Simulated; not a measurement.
# TaN: biaxial against axial strain

Aim: for TaN, map the energy over biaxial and axial strain.

Program: an electronic-structure code. Level of theory: DFT PBE, scalar-relativistic, plane waves, PAW. These are calculated values, not measurements.

### 1 The system as given

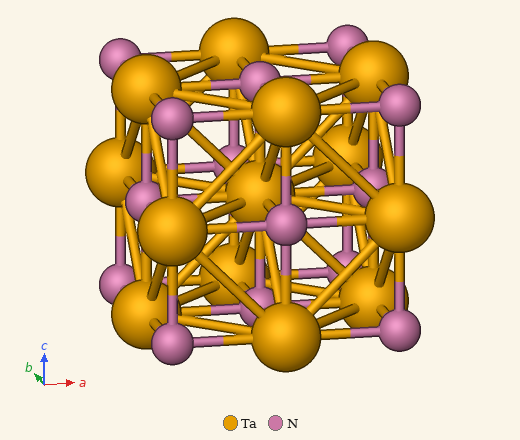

Start, viewed slightly off an axis; tantalum amber, nitrogen pink. Atoms on the faces are drawn again on the opposite ones. The cell drawn here is the conventional one.

Structure file:

```cif
data_structure
_symmetry_space_group_name_H-M 'Fm-3m'
_symmetry_Int_Tables_number 225
_cell_length_a 4.3580
_cell_length_b 4.3580
_cell_length_c 4.3580
_cell_angle_alpha 90.000
_cell_angle_beta 90.000
_cell_angle_gamma 90.000
_cell_volume 82.77
loop_
_atom_site_label
_atom_site_type_symbol
_atom_site_symmetry_multiplicity
_atom_site_Wyckoff_symbol
_atom_site_fract_x
_atom_site_fract_y
_atom_site_fract_z
_atom_site_occupancy
Ta1 Ta 4 b 0.50000 0.00000 0.00000 1
N1 N 4 a 0.00000 0.00000 0.00000 1
```

No relaxation comes first: the listed cell is the starting point.

### 2 The reference cell

The reference gives a free energy of -10317.8858 eV, pressure 14.56 GPa, largest force 0.000 eV/Å and gap on the mesh none (metal). It was computed beforehand with the settings of the runs below.

### 3 Setting up biaxial against axial strain

The cell is strained by p along both x and y and by q along z, with fractional coordinates fixed.

### 4 At p = -0.050, q = -0.050

input.yaml reads:

```yaml
crystal:
  lattice:
    - [0.0, 2.07005, 2.07005]
    - [2.07005, 0.0, 2.07005]
    - [2.07005, 2.07005, 0.0]
  atoms:
    - { symbol: Ta, position: [0.5, 0.5, 0.5] }
    - { symbol: "N", position: [0.0, 0.0, 0.0] }
basis:
  ecutwfc: 420
kpoints:
  mp_grid: { grid: [18, 18, 18] }
hamiltonian:
  xc: pbe
scf:
  occupations: { method: gaussian, width: 0.15 }
output:
  forces: true
  stress: true
  eigenvalues: true
```

Started as:

```
dft run input.yaml --threads 1 --pin off --max-ram 2560MiB --backend cpu --events-out ev --progress --plain --runs-dir out
```

Output (excerpt; [...] marks lines left out):

```text
Warning: RAYON_NUM_THREADS=1 ignored (pool sized by the plan → 1); use --threads N
[...]
Pseudopotentials: kind: paw
Pseudopotential: Ta, paw, valence charge 13, recommended cutoff 420 eV (normal), Ta.paw
Pseudopotential: N, paw, valence charge 5, recommended cutoff 420 eV (normal), N.paw
Functional definition: PBE
[...]
Crystal: 2 atoms, lattice volume = 17.741 Å³
Basis set: ecut = 420 eV, 331 PW (Γ), exchange–correlation on 40×40×40 points (8 copies of the dense FFT grid, shifted against one another)
Bands: 13, of which v1, the nominal top of the filled ones, is band 9 counted from 1 (8 counted from 0)
Symmetry: 48 space group operations
Space group: Fm-3m (ITA 225), of the structure as read, at distance tolerance 2.6e-5 Å
[...]
SCF converged after 6 iterations
Free energy (F): -10316.943918 eV
[...]
E sigma→0 (E₀):  -10316.939972 eV
Entropy (-TS):   -0.007893 eV (-3.947 meV/atom)
Fermi energy:    26.268071 eV
[...]
--- Forces (eV/Å), atoms counted from 1 ---
  atom   1  Ta     0.00000000    -0.00000000    -0.00000000
  atom   2  N     -0.00000000    -0.00000000     0.00000000
[...]
--- Stress (GPa, compression-positive) ---
       98.183943       0.000000      -0.000000
        0.000000      98.183943       0.000000
        0.000000       0.000000      98.183943
  P = ⅓ Tr σ = 98.1839 GPa (981.839 kbar)
--- Band table (eV; the first three rows and the last of 195) ---
  k-point 0: bands = ["-42.9560", "-9.1074", "-9.1074", "-9.1074", "5.9272", "21.9181", "21.9181", "21.9181", "23.5929", "23.5929", "23.5929", "26.3810", "26.3810", "29.4723", "35.4191", "54.1331", "54.1331"]
[...]
```

Run time: 2.7 s. Hardware: 1 thread of Arm Neoverse V2, shared host; peak memory 0.32 GiB.

### 5 Point p = -0.050, q = 0.000

input.yaml: that of step 4 with these lines changed.

```diff
@@ -2,4 +2,4 @@
   lattice:
-    - [0.0, 2.07005, 2.07005]
-    - [2.07005, 0.0, 2.07005]
+    - [0.0, 2.07005, 2.179]
+    - [2.07005, 0.0, 2.179]
     - [2.07005, 2.07005, 0.0]
```

Started as:

```
dft run input.yaml --threads 1 --pin off --max-ram 2560MiB --backend cpu --events-out ev --progress --plain --runs-dir out
```

Output (excerpt; [...] marks lines left out):

```text
[...]
SCF converged after 6 iterations
Free energy (F): -10317.308541 eV
[...]
E sigma→0 (E₀):  -10317.304400 eV
Entropy (-TS):   -0.008282 eV (-4.141 meV/atom)
Fermi energy:    24.903048 eV
[...]
--- Forces (eV/Å), atoms counted from 1 ---
  atom   1  Ta     0.00000000    -0.00000000    -0.00000000
  atom   2  N      0.00000000     0.00000000    -0.00000000
[...]
--- Stress (GPa, compression-positive) ---
       84.338890       0.000000      -0.000000
        0.000000      84.338890      -0.000000
       -0.000000      -0.000000      34.274104
  P = ⅓ Tr σ = 67.6506 GPa (676.506 kbar)
--- Band table (eV; the first three rows and the last of 480) ---
  k-point 0: bands = ["-44.3517", "-10.5533", "-10.5472", "-10.5472", "4.9765", "20.4825", "20.8156", "20.8156", "21.9452", "22.6800", "22.6800", "24.2453", "25.4395"]
[...]
```

It took 5.3 s on 1 thread of Arm Neoverse V2, shared host; peak memory 0.36 GiB.

### 6 At p = -0.050, q = 0.050

input.yaml: that of step 5 with these lines changed.

```diff
@@ -2,4 +2,4 @@
   lattice:
-    - [0.0, 2.07005, 2.179]
-    - [2.07005, 0.0, 2.179]
+    - [0.0, 2.07005, 2.28795]
+    - [2.07005, 0.0, 2.28795]
     - [2.07005, 2.07005, 0.0]
```

Started as:

```
dft run input.yaml --threads 1 --pin off --max-ram 2560MiB --backend cpu --events-out ev --progress --plain --runs-dir out
```

Output (excerpt; [...] marks lines left out):

```text
Warning: RAYON_NUM_THREADS=1 ignored (pool sized by the plan → 1); use --threads N
[...]
Pseudopotentials: kind: paw
Pseudopotential: Ta, paw, valence charge 13, recommended cutoff 420 eV (normal), Ta.paw
Pseudopotential: N, paw, valence charge 5, recommended cutoff 420 eV (normal), N.paw
Functional definition: PBE
[...]
Crystal: 2 atoms, lattice volume = 19.608 Å³
[...]
  atom   1  Ta     0.00000000    -0.00000000     0.00000000
  atom   2  N      0.00000000     0.00000000     0.00000000
[...]
--- Stress (GPa, compression-positive) ---
       70.027599       0.000000      -0.000000
        0.000000      70.027599      -0.000000
       -0.000000      -0.000000       5.065948
  P = ⅓ Tr σ = 48.3737 GPa (483.737 kbar)
--- Band table (eV; the first three rows and the last of 480) ---
  k-point 0: bands = ["-45.6268", "-11.8846", "-11.8554", "-11.8554", "4.0998", "19.2678", "19.7644", "19.7644", "20.4638", "21.8636", "21.8636", "22.0665", "24.5231"]
[...]
```

It took 5.3 s on 1 thread of Arm Neoverse V2, shared host; peak memory 0.38 GiB.

### 7 Point p = 0.000, q = -0.050

input.yaml: that of step 6 with these lines changed.

```diff
@@ -2,5 +2,5 @@
   lattice:
-    - [0.0, 2.07005, 2.28795]
-    - [2.07005, 0.0, 2.28795]
-    - [2.07005, 2.07005, 0.0]
+    - [0.0, 2.179, 2.07005]
+    - [2.179, 0.0, 2.07005]
+    - [2.179, 2.179, 0.0]
   atoms:
```

Started as:

```
dft run input.yaml --threads 1 --pin off --max-ram 2560MiB --backend cpu --events-out ev --progress --plain --runs-dir out
```

Output (excerpt; [...] marks lines left out):

```text
[...]
SCF converged after 6 iterations
Free energy (F): -10317.622665 eV
[...]
E sigma→0 (E₀):  -10317.618568 eV
Entropy (-TS):   -0.008193 eV (-4.097 meV/atom)
Fermi energy:    23.605987 eV
[...]
--- Forces (eV/Å), atoms counted from 1 ---
  atom   1  Ta     0.00000000     0.00000000    -0.00000000
  atom   2  N     -0.00000000     0.00000000     0.00000000
[...]
--- Stress (GPa, compression-positive) ---
       23.354950       0.000000       0.000000
        0.000000      23.354950       0.000000
        0.000000      -0.000000      72.444579
  P = ⅓ Tr σ = 39.7182 GPa (397.182 kbar)
--- Band table (eV; the first three rows and the last of 480) ---
  k-point 0: bands = ["-45.7259", "-11.9556", "-11.9511", "-11.9511", "4.0971", "19.4390", "19.4390", "19.7730", "21.0746", "21.0746", "21.7392", "23.3077", "23.5673", "26.4043", "32.8091", "48.1295", "49.8548"]
[...]
```

Wall time 7.5 s (1 thread of Arm Neoverse V2, shared host); peak memory 0.39 GiB.

### 8 Point p = 0.000, q = 0.050

input.yaml: that of step 7 with these lines changed.

```diff
@@ -2,4 +2,4 @@
   lattice:
-    - [0.0, 2.179, 2.07005]
-    - [2.179, 0.0, 2.07005]
+    - [0.0, 2.179, 2.28795]
+    - [2.179, 0.0, 2.28795]
     - [2.179, 2.179, 0.0]
```

Started as:

```
dft run input.yaml --threads 1 --pin off --max-ram 2560MiB --backend cpu --events-out ev --progress --plain --runs-dir out
```

Output (excerpt; [...] marks lines left out):

```text
[...]
SCF converged after 6 iterations
Free energy (F): -10317.869780 eV
[...]
E sigma→0 (E₀):  -10317.864804 eV
Entropy (-TS):   -0.009952 eV (-4.976 meV/atom)
Fermi energy:    21.201540 eV
[...]
--- Forces (eV/Å), atoms counted from 1 ---
  atom   1  Ta     0.00000000    -0.00000000     0.00000000
  atom   2  N     -0.00000000     0.00000000    -0.00000000
[...]
--- Stress (GPa, compression-positive) ---
        6.342666       0.000000       0.000000
        0.000000       6.342666       0.000000
        0.000000       0.000000     -14.901885
  P = ⅓ Tr σ = -0.7389 GPa (-7.389 kbar)
--- Band table (eV; the first three rows and the last of 480) ---
  k-point 0: bands = ["-48.2760", "-14.5540", "-14.5263", "-14.5263", "2.5219", "17.3208", "17.4925", "17.4925", "18.7918", "19.3816", "19.3816", "20.5751", "21.6137"]
[...]
```

It took 5.5 s on 1 thread of Arm Neoverse V2, shared host; peak memory 0.39 GiB.

### 9 p = 0.050, q = -0.050

input.yaml: that of step 8 with these lines changed.

```diff
@@ -2,5 +2,5 @@
   lattice:
-    - [0.0, 2.179, 2.28795]
-    - [2.179, 0.0, 2.28795]
-    - [2.179, 2.179, 0.0]
+    - [0.0, 2.28795, 2.07005]
+    - [2.28795, 0.0, 2.07005]
+    - [2.28795, 2.28795, 0.0]
   atoms:
```

Started as:

```
dft run input.yaml --threads 1 --pin off --max-ram 2560MiB --backend cpu --events-out ev --progress --plain --runs-dir out
```

Output (excerpt; [...] marks lines left out):

```text
[...]
SCF converged after 6 iterations
Free energy (F): -10317.651319 eV
[...]
E sigma→0 (E₀):  -10317.646421 eV
Entropy (-TS):   -0.009798 eV (-4.899 meV/atom)
Fermi energy:    21.228884 eV
[...]
--- Forces (eV/Å), atoms counted from 1 ---
  atom   1  Ta     0.00000000     0.00000000    -0.00000000
  atom   2  N     -0.00000000     0.00000000     0.00000000
[...]
--- Stress (GPa, compression-positive) ---
      -13.753439       0.000000       0.000000
        0.000000     -13.753439       0.000000
        0.000000       0.000000      47.803883
  P = ⅓ Tr σ = 6.7657 GPa (67.657 kbar)
--- Band table (eV; the first three rows and the last of 480) ---
  k-point 0: bands = ["-48.1708", "-14.4504", "-14.4504", "-14.4420", "2.5190", "17.3247", "17.3247", "17.8181", "18.9087", "18.9087", "20.0427", "20.3998", "20.6629", "24.4653", "30.5513", "43.1319", "45.4608"]
[...]
```

Run time: 7.5 s. Hardware: 1 thread of Arm Neoverse V2, shared host; peak memory 0.41 GiB.

### 10 p = 0.050, q = 0.000

input.yaml: that of step 9 with these lines changed.

```diff
@@ -2,4 +2,4 @@
   lattice:
-    - [0.0, 2.28795, 2.07005]
-    - [2.28795, 0.0, 2.07005]
+    - [0.0, 2.28795, 2.179]
+    - [2.28795, 0.0, 2.179]
     - [2.28795, 2.28795, 0.0]
@@ -20 +20,5 @@
   eigenvalues: true
+  write_density: true
+  write_potential: true
+  elf: true
+  volumetric_format: npy
```

Started as:

```
dft run input.yaml --threads 1 --pin off --max-ram 2560MiB --backend cpu --events-out ev --progress --plain --runs-dir out
```

Output (excerpt; [...] marks lines left out):

```text
[...]
SCF converged after 6 iterations
Free energy (F): -10317.804422 eV
[...]
E sigma→0 (E₀):  -10317.799178 eV
Entropy (-TS):   -0.010488 eV (-5.244 meV/atom)
Fermi energy:    20.096814 eV
[...]
--- Forces (eV/Å), atoms counted from 1 ---
  atom   1  Ta     0.00000000     0.00000000    -0.00000000
  atom   2  N     -0.00000000     0.00000000     0.00000000
[...]
--- Stress (GPa, compression-positive) ---
      -22.195789       0.000000       0.000000
        0.000000     -22.195789      -0.000000
        0.000000       0.000000      -0.150684
  P = ⅓ Tr σ = -14.8474 GPa (-148.474 kbar)
--- Band table (eV; the first three rows and the last of 480) ---
  k-point 0: bands = ["-49.4597", "-15.7379", "-15.7379", "-15.7105", "1.8175", "16.4210", "16.4210", "16.5890", "18.0320", "18.0320", "18.5606", "19.8500", "19.8579", "21.7175", "29.2954", "42.0088", "43.3323"]
[...]
```

Wall time 11 s (1 thread of Arm Neoverse V2, shared host); peak memory 0.4 GiB.

The maps below are laid out on this run's own conventional cell (a, b, c = 3.236, 3.236, 4.358 Å).

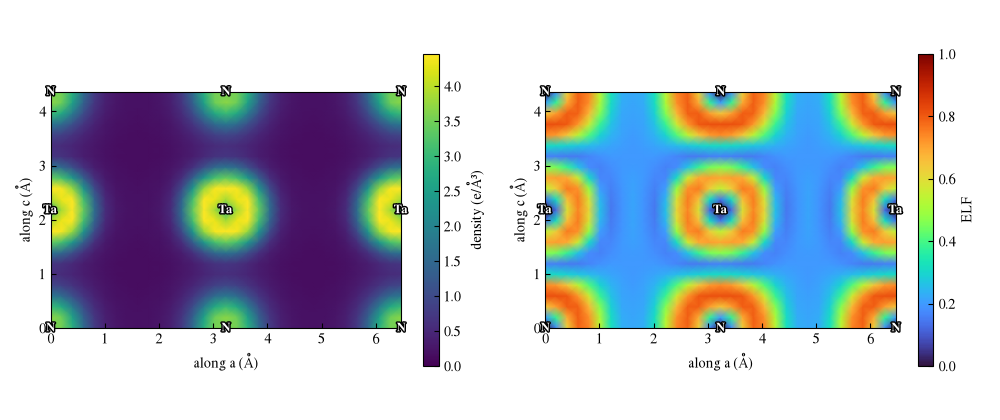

Density (left) and ELF (right) in a lattice plane of the grid's cell (edges 3.24 and 4.36 Å, at 0.000 of the third edge), which holds Ta and N. Only atoms in the plane are labelled. Both are smooth fields of the valence electrons: close to the nuclei they are not physical.

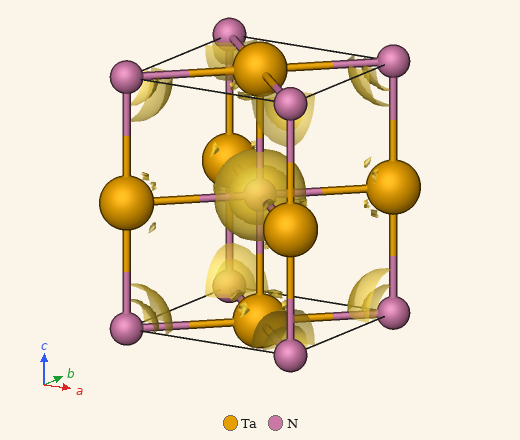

Surface of ELF = 0.76, drawn in one cell.

Outside the cores ELF peaks at 0.82 in the shell around N, 0.6 Å from N.

### 11 At p = 0.050, q = 0.050

input.yaml: that of step 10 with these lines changed.

```diff
@@ -2,4 +2,4 @@
   lattice:
-    - [0.0, 2.28795, 2.179]
-    - [2.28795, 0.0, 2.179]
+    - [0.0, 2.28795, 2.28795]
+    - [2.28795, 0.0, 2.28795]
     - [2.28795, 2.28795, 0.0]
```

Started as:

```
dft run input.yaml --threads 1 --pin off --max-ram 2560MiB --backend cpu --events-out ev --progress --plain --runs-dir out
```

Output (excerpt; [...] marks lines left out):

```text
[...]
SCF converged after 6 iterations
Free energy (F): -10317.695157 eV
[...]
E sigma→0 (E₀):  -10317.689459 eV
Entropy (-TS):   -0.011396 eV (-5.698 meV/atom)
Fermi energy:    19.043016 eV
[...]
--- Forces (eV/Å), atoms counted from 1 ---
  atom   1  Ta     0.00000000    -0.00000000    -0.00000000
  atom   2  N     -0.00000000     0.00000000    -0.00000000
[...]
--- Stress (GPa, compression-positive) ---
      -27.552498       0.000000       0.000000
        0.000000     -27.552498      -0.000000
        0.000000       0.000000     -27.552498
  P = ⅓ Tr σ = -27.5525 GPa (-275.525 kbar)
--- Band table (eV; the first three rows and the last of 195) ---
  k-point 0: bands = ["-50.6180", "-16.8884", "-16.8884", "-16.8884", "1.1622", "15.5611", "15.5611", "15.5611", "17.2488", "17.2488", "17.2488", "19.0930", "19.0930", "19.6073", "28.1981", "40.9417", "40.9417"]
[...]
```

Run time: 4.9 s. Hardware: 1 thread of Arm Neoverse V2, shared host; peak memory 0.33 GiB.

The maps below are laid out on this run's own conventional cell (a, b, c = 4.576, 4.576, 4.576 Å).

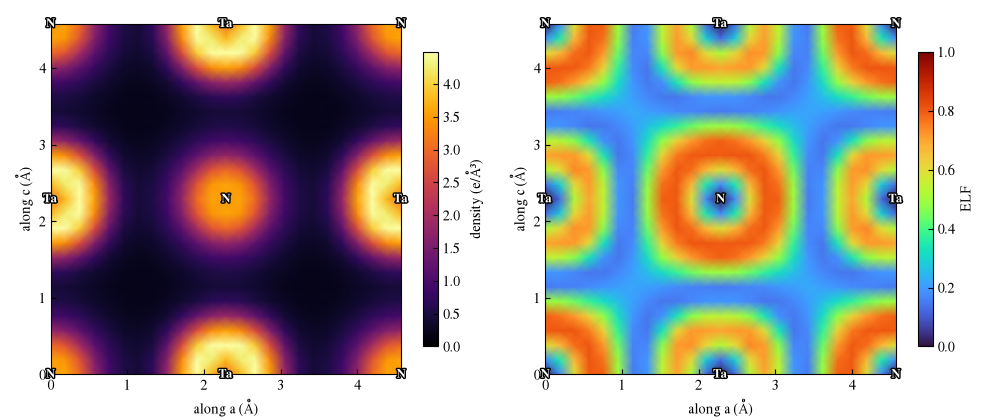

Density (left) and ELF (right) in a lattice plane of the grid's cell (edges 4.58 and 4.58 Å, at 0.000 of the third edge), which holds Ta and N. Only atoms in the plane are labelled. Both are smooth fields of the valence electrons: close to the nuclei they are not physical.

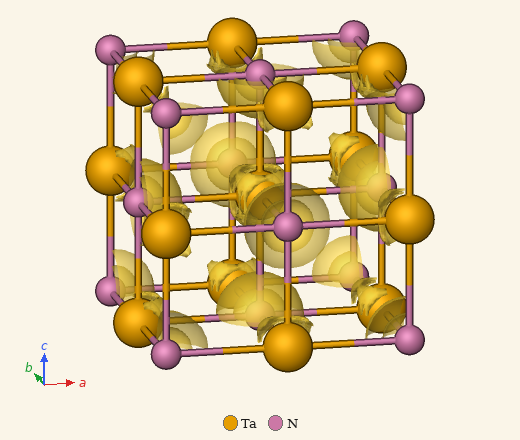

Surface of ELF = 0.75, drawn in one cell.

Maxima of ELF outside the ion cores: 0.81 in the shell around N, 0.6 Å from N.

[end of part 1 of 3]
